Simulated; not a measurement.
# AsF2 (quartet): one geometry, many settings at a displaced geometry (v2)

Aim: run AsF2 (quartet) at one geometry under a spread of methods and options, and see what each costs and gives.

Method: the settings change from run to run; program: unnamed code, Gaussian basis.

27 further runs of the same task are left out: 2 for a known fault of the program, 13 that didn't finish, 12 set aside as unsound or not needed.

## (1) The geometry

The geometry is a PBE0/def2-TZVP stationary point (not a proven minimum) with its atoms shifted at random (size 0.100 Å). No spin-orbit coupling is included. The filled d shell of As may be among the frozen orbitals whatever the setting's name suggests; the logs give the count.

3 atoms, charge 0, spin multiplicity 4.

Atoms are counted from 1 here; the program's logs count them from 0.

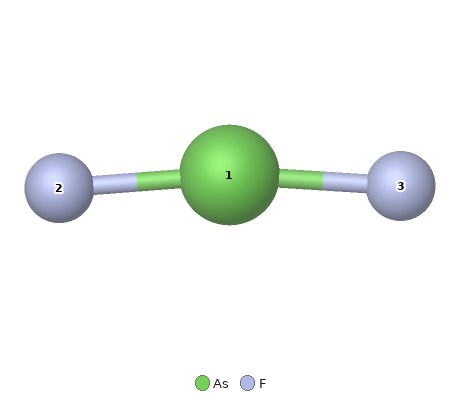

The structure; arsenic green, fluorine light blue; atoms are numbered from 1 in the order of the file.

## (2) HF/cc-pVDZ

Contents of in.yaml:

```yaml
crystal:
  periodic: [false, false, false]
  atoms:
    - {symbol: As, position_ang: [0.084376, 0.005225, -0.005002]}
    - {symbol: F, position_ang: [-0.080498, 0.013599, -1.793409]}
    - {symbol: F, position_ang: [-0.003878, -0.018825, 1.798411]}
basis:
  gaussian: {orbitals: cc-pVDZ}
magnetization: {spin_polarized: true, initial_magnetization: 3}
hamiltonian: {xc: hf, pseudopotentials: {relativity: scalar}}
output: {forces: true, orbitals: {seedname: orbitals}}
```

Command:

```bash
$ dft run in.yaml --threads 1 --pin off --events-out ev --progress --plain --max-ram 2393MiB
```

The log of the run:

```text
Functional definition: HF
  name "HF"
  cite "Fock, Z. Phys. 61, 126 (1930) doi:10.1007/BF01340294"
  parent pbe
  exchange = exact_x
  correlation = 0
587 factors; integrals over basis functions are off by at most 7.9e-4 eV
mean field evaluation 1: about -66734.8810 eV, gradient 1.8e1 eV
mean field evaluation 2: about -66734.9082 eV, gradient 1.8e1 eV
mean field evaluation 4: about -66736.5071 eV, gradient 2.6e0 eV
mean field evaluation 8: about -66736.5688 eV, gradient 2.5e-1 eV
mean field evaluation 16: about -66736.5699 eV, gradient 2.0e-5 eV
mean field -66736.56986644 eV, -2452.5237069200 hartree, gradient 2.0e-5 eV, S^2 3.797267; 0 other end points of the search recorded, 0 dependent functions left out
the calculation of the forces begins
reference -66736.56986644 eV, -2452.5237069200 hartree; 27, 24 occupied and 28, 31 virtual orbitals, 587 factors
Total energy: -66736.56986644 eV, -2452.5237069200 hartree
Relativity: scalar
Atom 0 at     0.084376     0.005225    -0.005002 Å, force    -0.633308    -0.039368     0.051852 eV/Å
Atom 1 at    -0.080498     0.013599    -1.793409 Å, force     0.309338     0.022536    -0.345258 eV/Å
Atom 2 at    -0.003878    -0.018825     1.798411 Å, force     0.323970     0.016832     0.293405 eV/Å
Dipole moment:     0.093827     0.005728     0.002461 e Å
```

Run time: 1.1 s. Hardware: 1 thread of Arm Neoverse V2, shared host.

From the report: ⟨S²⟩ of the determinant 3.797 (pure quartet: 3.75).

## (3) BCCD(T)/STO-3G

Contents of in.yaml:

```yaml
crystal:
  periodic: [false, false, false]
  atoms:
    - {symbol: As, position_ang: [0.084376, 0.005225, -0.005002]}
    - {symbol: F, position_ang: [-0.080498, 0.013599, -1.793409]}
    - {symbol: F, position_ang: [-0.003878, -0.018825, 1.798411]}
basis:
  gaussian: {orbitals: STO-3G}
magnetization: {spin_polarized: false, initial_magnetization: 3}
hamiltonian: {xc: {name: B3LYP}}
correlation: {method: bccd_t, electrons: outside_noble_gas}
scf: {omitted_lower_state_checks: [cluster_reference]}
output: {forces: true}
```

Same command.

The log of the run, shortened:

```text
Functional definition: B3LYP
  name "B3LYP"
  cite "Stephens, Devlin, Chabalowski & Frisch, J. Phys. Chem. 98, 11623 (1994) doi:10.1021/j100096a001"
  cite "Becke, Phys. Rev. A 38, 3098 (1988) doi:10.1103/PhysRevA.38.3098"
  cite "Lee, Yang & Parr, Phys. Rev. B 37, 785 (1988) doi:10.1103/PhysRevB.37.785"
  cite "Vosko, Wilk & Nusair, Can. J. Phys. 58, 1200 (1980) doi:10.1139/p80-159"
[...]
322 factors; integrals over basis functions are off by at most 3.1e-5 eV
[...]
mean field -65502.72354701 eV, -2407.1806910121 hartree, gradient 8.2e-7 eV, S^2 3.750000; 0 other end points of the search recorded, 0 dependent functions left out
16 core orbitals not correlated, not the lowest: weight in the atoms' cores, before any rotation towards them, 0.975 or more for the frozen orbitals, at most 0.011 for the correlated occupied ones
reference -65448.09464706 eV, -2405.1731159677 hartree; 11, 8 occupied and 1, 4 virtual orbitals, 322 factors
second order -2.31488516 eV of doubles, -0.93539655 eV of singles
cycle   1  -2.56167966 eV  change    6.3e-1 eV  update   1.5e-1
[...]
cycle  16  -2.90548703 eV  change    1.9e-7 eV  update   6.2e-7
perturbative correction -0.17582171 eV, -0.0064613287 hartree
[...]
Total energy: -65451.17595580 eV, -2405.2863519753 hartree
Atom 0 at     0.084376     0.005225    -0.005002 Å, force    -0.385903    -0.024310     0.062665 eV/Å
Atom 1 at    -0.080498     0.013599    -1.793409 Å, force     0.146436     0.031160    -2.146147 eV/Å
Atom 2 at    -0.003878    -0.018825     1.798411 Å, force     0.239467    -0.006850     2.083482 eV/Å
Dipole moment:     0.039801     0.002466    -0.002448 e Å
Checks for a lower state left out: cluster_reference
```

Run time: 2 s. Hardware: 1 thread of Arm Neoverse V2, shared host.

From the report: correlation -3.0813 eV; largest double amplitude 0.10.

## (4) CCSD(T)/cc-pVDZ

Contents of in.yaml:

```yaml
crystal:
  periodic: [false, false, false]
  atoms:
    - {symbol: As, position_ang: [0.084376, 0.005225, -0.005002]}
    - {symbol: F, position_ang: [-0.080498, 0.013599, -1.793409]}
    - {symbol: F, position_ang: [-0.003878, -0.018825, 1.798411]}
basis:
  gaussian: {orbitals: cc-pVDZ}
magnetization: {spin_polarized: false, initial_magnetization: 3}
hamiltonian: {xc: {name: PBE}, pseudopotentials: {relativity: scalar}}
correlation: {method: ccsd_t, electrons: valence}
accuracy: high
scf: {lower_state_search: off}
```

Same command.

The log of the run, shortened:

```text
Functional definition: PBE
  name "PBE"
  cite "Perdew, Burke & Ernzerhof, Phys. Rev. Lett. 77, 3865 (1996) doi:10.1103/PhysRevLett.77.3865"
  parent pbe
[...]
1031 factors; integrals over basis functions are off by at most 4.5e-9 eV
[...]
mean field -66789.15690919 eV, -2454.4562450961 hartree, gradient 3.3e-8 eV, S^2 3.750000; 0 other end points of the search recorded, 0 dependent functions left out
11 core orbitals not correlated: weight in the atoms' cores, before any rotation towards them, 1.000 or more for the frozen orbitals, at most 0.000 for the correlated occupied ones
reference -66734.88686903 eV, -2452.4618579057 hartree; 16, 13 occupied and 28, 31 virtual orbitals, 1031 factors
second order -13.88258043 eV of doubles, -1.22813966 eV of singles
cycle   1  -13.64171594 eV  change     1.1e0 eV  update   1.3e-1
[...]
cycle  26  -14.29216385 eV  change  -8.8e-10 eV  update   1.3e-9
perturbative correction -0.38307267 eV, -0.0140776608 hartree
WARN: these amplitudes may be one of several solutions (largest doubles amplitude 0.06, level shift 0.96 eV)
Total energy: -66749.56210554 eV, -2453.0011629005 hartree
Relativity: scalar
Checks for a lower state left out: stability, starts, cluster_reference, orbital_swaps, neighbouring_geometries, increment
```

It took 9 s on 1 thread of Arm Neoverse V2, shared host.

From the report: correlation -14.6752 eV; T1 0.022; largest double amplitude 0.06. The orbitals are Kohn-Sham ones, so correlation energy and T1 don't compare with those on Hartree-Fock orbitals. The report flags that the cluster equations may have other roots.

## (5) CCSD(T) on UHF/cc-pVDZ

Contents of in.yaml:

```yaml
crystal:
  periodic: [false, false, false]
  atoms:
    - {symbol: As, position_ang: [0.084376, 0.005225, -0.005002]}
    - {symbol: F, position_ang: [-0.080498, 0.013599, -1.793409]}
    - {symbol: F, position_ang: [-0.003878, -0.018825, 1.798411]}
basis:
  gaussian: {orbitals: cc-pVDZ, fitting: {mean_field: def2-universal-jkfit}}
magnetization: {spin_polarized: true, initial_magnetization: 3}
correlation: {method: ccsd_t, electrons: outside_noble_gas}
```

Launched as before.

The log of the run, shortened:

```text
Functional definition: HF
  name "HF"
  cite "Fock, Z. Phys. 61, 126 (1930) doi:10.1007/BF01340294"
  parent pbe
[...]
420 factors; integrals over basis functions are off by at most 1.9e-1 eV
[...]
mean field -66204.23042672 eV, -2432.9605933428 hartree, gradient 2.1e-6 eV, S^2 3.793022; 0 other end points of the search recorded, 0 dependent functions left out
16 core orbitals not correlated: weight in the atoms' cores, before any rotation towards them, 0.997 or more for the frozen orbitals, at most 0.002 for the correlated occupied ones
reference -66204.23042672 eV, -2432.9605933428 hartree; 11, 8 occupied and 28, 31 virtual orbitals, 420 factors
second order -11.94099926 eV of doubles, -0.00000000 eV of singles
cycle   1  -11.91243152 eV  change    2.9e-2 eV  update   9.5e-2
[...]
cycle  12  -12.34166638 eV  change   -1.2e-5 eV  update   9.4e-6
perturbative correction -0.24350058 eV, -0.0089484812 hartree
Total energy: -66216.81559368 eV, -2433.4230896981 hartree
```

Run time: 1.4 s. Hardware: 1 thread of Arm Neoverse V2, shared host.

From the report: ⟨S²⟩ of the determinant 3.793 (pure quartet: 3.75); correlation -12.5852 eV; T1 0.020; largest double amplitude 0.06.

## (6) CASSCF(5,4)/cc-pVDZ

Contents of in.yaml:

```yaml
crystal:
  periodic: [false, false, false]
  atoms:
    - {symbol: As, position_ang: [0.084376, 0.005225, -0.005002]}
    - {symbol: F, position_ang: [-0.080498, 0.013599, -1.793409]}
    - {symbol: F, position_ang: [-0.003878, -0.018825, 1.798411]}
basis:
  gaussian: {orbitals: cc-pVDZ}
magnetization: {spin_polarized: false, initial_magnetization: 3}
correlation: {active_space: {window: {electrons: 5, orbitals: 4}, states: [{multiplicity: 4, weights: [0.5, 1]}], root: 1}}
output: {forces: true}
```

Same command.

The log of the run, shortened:

```text
Functional definition: HF
  name "HF"
  cite "Fock, Z. Phys. 61, 126 (1930) doi:10.1007/BF01340294"
  parent pbe
[...]
991 factors; integrals over basis functions are off by at most 1.5e-7 eV
[...]
mean field -66203.87191313 eV, -2432.9474182115 hartree, gradient 2.2e-6 eV, S^2 3.750000; 0 other end points of the search recorded, 0 dependent functions left out
reference -66203.87191313 eV, -2432.9474182115 hartree; 27, 24 occupied and 28, 31 virtual orbitals, 991 factors
state -66203.03746926 eV, -2432.9167529648 hartree
state -66201.03844457 eV, -2432.8432901625 hartree
[...]
Total energy: -66201.03844457 eV, -2432.8432901625 hartree
Atom 0 at     0.084376     0.005225    -0.005002 Å, force     0.505409     0.148718   -11.390974 eV/Å
Atom 1 at    -0.080498     0.013599    -1.793409 Å, force     0.020712     0.003893    -0.253767 eV/Å
Atom 2 at    -0.003878    -0.018825     1.798411 Å, force    -0.526121    -0.152610    11.644741 eV/Å
Dipole moment:     0.010504    -0.010641     1.091874 e Å
```

Run time: 8.5 s. Hardware: 1 thread of Arm Neoverse V2, shared host.

From the report: 4 determinants; active occupations (of the averaged states) 1.67, 1.33, 1.00, 1.00.

## (7) HF/cc-pVDZ

Changes to in.yaml since step 6:

```diff
@@ -9,3 +9,4 @@
 magnetization: {spin_polarized: false, initial_magnetization: 3}
-correlation: {active_space: {window: {electrons: 5, orbitals: 4}, states: [{multiplicity: 4, weights: [0.5, 1]}], root: 1}}
-output: {forces: true}
+hamiltonian: {xc: hf}
+accuracy: high
+output: {orbitals: {seedname: orbitals}}
```

Launched as before.

The log of the run:

```text
Functional definition: HF
  name "HF"
  cite "Fock, Z. Phys. 61, 126 (1930) doi:10.1007/BF01340294"
  parent pbe
  exchange = exact_x
  correlation = 0
1030 factors; integrals over basis functions are off by at most 4.5e-9 eV
mean field evaluation 1: about -66201.9899 eV, gradient 2.6e1 eV
mean field evaluation 2: about -66202.0273 eV, gradient 2.7e1 eV
mean field evaluation 4: about -66203.8410 eV, gradient 2.7e0 eV
mean field evaluation 8: about -66203.8715 eV, gradient 2.4e-1 eV
mean field evaluation 16: about -66203.8719 eV, gradient 2.3e-8 eV
mean field -66203.87191334 eV, -2432.9474182190 hartree, gradient 2.3e-8 eV, S^2 3.750000; 0 other end points of the search recorded, 0 dependent functions left out
reference -66203.87191334 eV, -2432.9474182190 hartree; 27, 24 occupied and 28, 31 virtual orbitals, 1030 factors
Total energy: -66203.87191334 eV, -2432.9474182190 hartree
```

Run time: 1.6 s. Hardware: 1 thread of Arm Neoverse V2, shared host.

## (8) NEVPT2(5,4)/cc-pVDZ

Changes to in.yaml since step 7:

```diff
@@ -9,4 +9,3 @@
 magnetization: {spin_polarized: false, initial_magnetization: 3}
-hamiltonian: {xc: hf}
-accuracy: high
-output: {orbitals: {seedname: orbitals}}
+correlation: {method: sc_nevpt2, electrons: outside_noble_gas, active_space: {window: {electrons: 5, orbitals: 4}, states: [{multiplicity: 4, weights: [1, 1]}]}}
+output: {forces: true}
```

Launched as before.

The log of the run, shortened:

```text
Functional definition: HF
  name "HF"
  cite "Fock, Z. Phys. 61, 126 (1930) doi:10.1007/BF01340294"
  parent pbe
[...]
991 factors; integrals over basis functions are off by at most 1.5e-7 eV
[...]
mean field -66203.87191313 eV, -2432.9474182115 hartree, gradient 2.2e-6 eV, S^2 3.750000; 0 other end points of the search recorded, 0 dependent functions left out
reference -66203.87191313 eV, -2432.9474182115 hartree; 27, 24 occupied and 28, 31 virtual orbitals, 991 factors
state -66203.23807801 eV, -2432.9241252003 hartree
state -66200.89210915 eV, -2432.8379124351 hartree
state -66203.23807801 eV, -2432.9241252003 hartree; corrected -66215.91984674 eV, -2433.3901716053 hartree
state -66200.89210915 eV, -2432.8379124351 hartree; corrected -66212.35015325 eV, -2433.2589877891 hartree
[...]
WARN: the results are in doubt because close orbitals or states may skew the forces
Total energy: -66214.13500000 eV, -2433.3245796972 hartree
Atom 0 at     0.084376     0.005225    -0.005002 Å, force    -0.267502     0.023342    -3.845555 eV/Å
Atom 1 at    -0.080498     0.013599    -1.793409 Å, force     0.225555     0.015402    -0.152047 eV/Å
Atom 2 at    -0.003878    -0.018825     1.798411 Å, force     0.041947    -0.038744     3.997602 eV/Å
Dipole moment:     0.066416     0.000255     0.369377 e Å
In doubt: close orbitals or states may skew the forces
```

Run time: 10 s. Hardware: 1 thread of Arm Neoverse V2, shared host.

From the report: 2 determinants; active occupations (of the averaged states) 1.50, 1.50, 1.00, 1.00. Mind the lines of doubt at the end of the log.

## (9) BCCD on ROHF/cc-pVDZ

Changes to in.yaml since step 8:

```diff
@@ -9,3 +9,4 @@
 magnetization: {spin_polarized: false, initial_magnetization: 3}
-correlation: {method: sc_nevpt2, electrons: outside_noble_gas, active_space: {window: {electrons: 5, orbitals: 4}, states: [{multiplicity: 4, weights: [1, 1]}]}}
+correlation: {method: bccd, electrons: outside_noble_gas}
+scf: {lower_state_search: full}
 output: {forces: true}
```

Launched as before.

The log of the run, shortened:

```text
Functional definition: HF
  name "HF"
  cite "Fock, Z. Phys. 61, 126 (1930) doi:10.1007/BF01340294"
  parent pbe
[...]
587 factors; integrals over basis functions are off by at most 7.9e-4 eV
[...]
mean field -66203.87146693 eV, -2432.9474018140 hartree, gradient 2.1e-6 eV, S^2 3.750000; 8 other end points of the search recorded, 0 dependent functions left out
16 core orbitals not correlated: weight in the atoms' cores, before any rotation towards them, 0.997 or more for the frozen orbitals, at most 0.002 for the correlated occupied ones
reference -66203.87146693 eV, -2432.9474018140 hartree; 11, 8 occupied and 28, 31 virtual orbitals, 587 factors
second order -12.31351268 eV of doubles, -0.14966742 eV of singles
cycle   1  -12.24466924 eV  change    2.3e-1 eV  update   1.0e-1
[...]
cycle  15  -12.63826192 eV  change    2.9e-7 eV  update   1.1e-6
[...]
Total energy: -66216.50972886 eV, -2433.4118493731 hartree
Atom 0 at     0.084376     0.005225    -0.005002 Å, force    -0.561454    -0.036083     0.160270 eV/Å
Atom 1 at    -0.080498     0.013599    -1.793409 Å, force     0.264349     0.022804    -0.638157 eV/Å
Atom 2 at    -0.003878    -0.018825     1.798411 Å, force     0.297106     0.013278     0.477887 eV/Å
Dipole moment:     0.084564     0.005236    -0.004934 e Å
```

Run time: 11 s. Hardware: 1 thread of Arm Neoverse V2, shared host.

From the report: correlation -12.6383 eV; largest double amplitude 0.06.

## (10) NEVPT2(9,7)/cc-pVDZ

Changes to in.yaml since step 9:

```diff
@@ -9,4 +9,2 @@
 magnetization: {spin_polarized: false, initial_magnetization: 3}
-correlation: {method: bccd, electrons: outside_noble_gas}
-scf: {lower_state_search: full}
-output: {forces: true}
+correlation: {method: sc_nevpt2, electrons: outside_noble_gas, active_space: {window: {electrons: 9, orbitals: 7}}}
```

Launched as before.

The log of the run, shortened:

```text
Functional definition: HF
  name "HF"
  cite "Fock, Z. Phys. 61, 126 (1930) doi:10.1007/BF01340294"
  parent pbe
[...]
587 factors; integrals over basis functions are off by at most 7.9e-4 eV
[...]
mean field -66203.87146693 eV, -2432.9474018140 hartree, gradient 2.1e-6 eV, S^2 3.750000; 0 other end points of the search recorded, 0 dependent functions left out
reference -66203.87146693 eV, -2432.9474018140 hartree; 27, 24 occupied and 28, 31 virtual orbitals, 587 factors
state -66204.79552355 eV, -2432.9813602682 hartree
state -66204.79552355 eV, -2432.9813602682 hartree; corrected -66215.90492435 eV, -2433.3896232175 hartree
state -66204.79021813 eV, -2432.9811652977 hartree
state -66204.79021813 eV, -2432.9811652977 hartree; corrected -66216.25630759 eV, -2433.4025363132 hartree
state -66204.79021813 eV, -2432.9811652977 hartree; corrected -66216.25630759 eV, -2433.4025363132 hartree
state -66204.78687917 eV, -2432.9810425931 hartree
state -66204.78687917 eV, -2432.9810425931 hartree; corrected -66215.90571488 eV, -2433.3896522690 hartree
state -66204.79021813 eV, -2432.9811652977 hartree; corrected -66216.25630759 eV, -2433.4025363132 hartree
state -66204.78544590 eV, -2432.9809899215 hartree
state -66204.78544590 eV, -2432.9809899215 hartree; corrected -66216.27408285 eV, -2433.4031895422 hartree
state -66204.78544590 eV, -2432.9809899215 hartree; corrected -66216.27408285 eV, -2433.4031895422 hartree
WARN: the results are in doubt because another end's mean lies 0.010 eV lower, and its corrected mean 0.369 eV higher
Total energy: -66216.27408285 eV, -2433.4031895422 hartree
In doubt: another end's mean lies 0.010 eV lower, and its corrected mean 0.369 eV higher
```

Wall time 14 s (1 thread of Arm Neoverse V2, shared host).

From the report: 135 determinants; active occupations 2.00, 1.99, 1.97, 1.01, 1.00, 1.00, 0.03. The program marks this result as in doubt; its last lines say why.

## (11) All runs side by side

Where basis and cores are those of an earlier UCCSDT(Q)/cc-pVDZ run (-66216.8842 eV), and the state is the same kind, the miss against it is given. † marks a result that the program doubts.

```
                                              level         correlated  functions  energy (eV)  from UCCSDT(Q) (meV)   time
                        HF/cc-pVDZ (relativity set)                            55  -66736.5699                        1.1 s
                 BCCD(T)/STO-3G (on B3LYP orbitals)  outside noble gas         28  -65451.1760                          2 s
CCSD(T)/cc-pVDZ (on PBE orbitals, relativity set) †            valence         55  -66749.5621                          9 s
                             CCSD(T) on UHF/cc-pVDZ  outside noble gas         55  -66216.8156                  68.6  1.4 s
 CASSCF(5,4)/cc-pVDZ (excited root 1 of an average)                            55  -66201.0384                        8.5 s
                                         HF/cc-pVDZ                            55  -66203.8719               13012.3  1.6 s
     NEVPT2(5,4)/cc-pVDZ (mean of several states) †  outside noble gas         55  -66214.1350                         10 s
                               BCCD on ROHF/cc-pVDZ  outside noble gas         55  -66216.5097                 374.5   11 s
                              NEVPT2(9,7)/cc-pVDZ †  outside noble gas         55  -66216.2741                 610.1   14 s
```

## (12) Outcome

| quantity | value |
| --- | --- |
| runs | 9 |
| quickest | HF/cc-pVDZ (relativity set), 1.1 s |
| slowest | NEVPT2(9,7)/cc-pVDZ †, 14 s |

**Reading.** Total energies in different bases, with other cores or another treatment of relativity can't be set against each other. NEVPT2(9,7)/cc-pVDZ † took 13 times as long as HF/cc-pVDZ (relativity set); the jobs differ in more than the method. Among the correlated runs with a miss given, it spans +69 to +610 meV. Hartree-Fock, CASSCF and CASCI lack dynamic correlation by design.
